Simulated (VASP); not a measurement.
# Band structure of TaSi₂, by element

TaSi₂ (space group P6₂22, No. 180); a = 4.758 Å and c = 6.568 Å. Calculated in VASP with the PBEsol functional (7 × 7 × 4 k-points). The size of the dots shows how much of each state lies on each element, as shares of the weight projected on atoms.

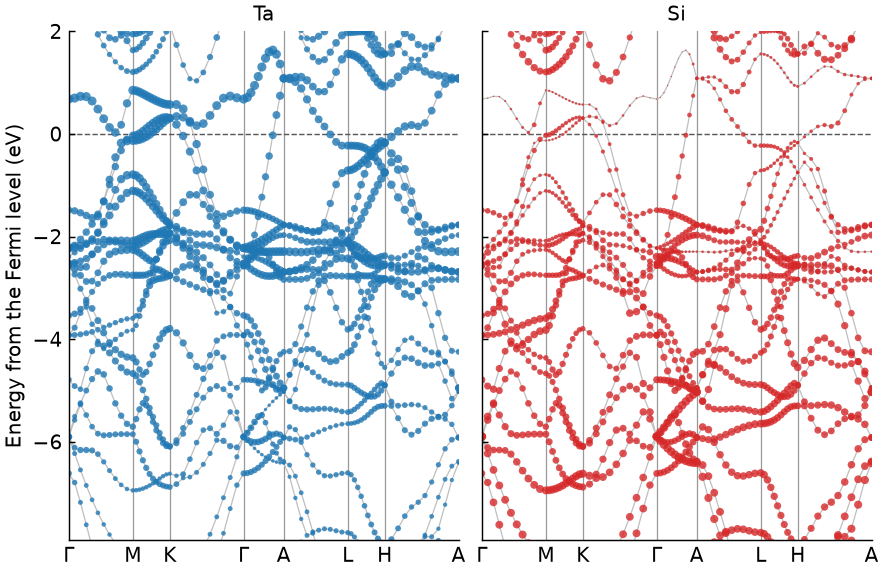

Within 0.3 eV of the Fermi level the states on these lines have 82 % of their weight on Ta and 18 % on Si. The run leaves out spin–orbit coupling, which for Ta splits and shifts bands noticeably.

Run time: 26 s on 8 MPI ranks of Intel Xeon 6975P-C (Granite Rapids), shared host (VASP, SCF and bands, PBEsol, TaSi2, 9 atoms, k-mesh 7×7×4, cutoff 400 eV).
